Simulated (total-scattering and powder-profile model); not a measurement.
# CaZnF₄: G(r) from the crystal structure

CaZnF₄ (space group I4₁/a, No. 88); a = 5.323 Å and c = 11.012 Å. G(r) = 4πr(ρ(r) − ρ₀) was simulated for X-rays from the atoms' positions and thermal motion, cut at Q = 25 Å⁻¹ as a measurement would be.

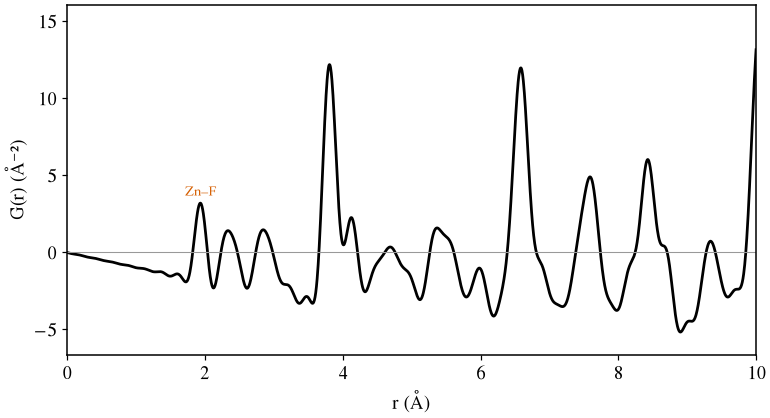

The first peak, at 1.94 Å, comes from Zn–F pairs: in the structure Zn has four F neighbours at 1.93 Å. Next come Ca–F pairs at 2.31 to 2.42 Å. Below the first distance there are no pairs, so G(r) falls along −4πρ₀r, here with ρ₀ = 0.077 atoms/Å³; the ripples on that line and between the peaks come from the cut at Q = 25 Å⁻¹. With X-rays a pair counts by the product of its electrons: Zn–Zn weighs 11 times as much as F–F.
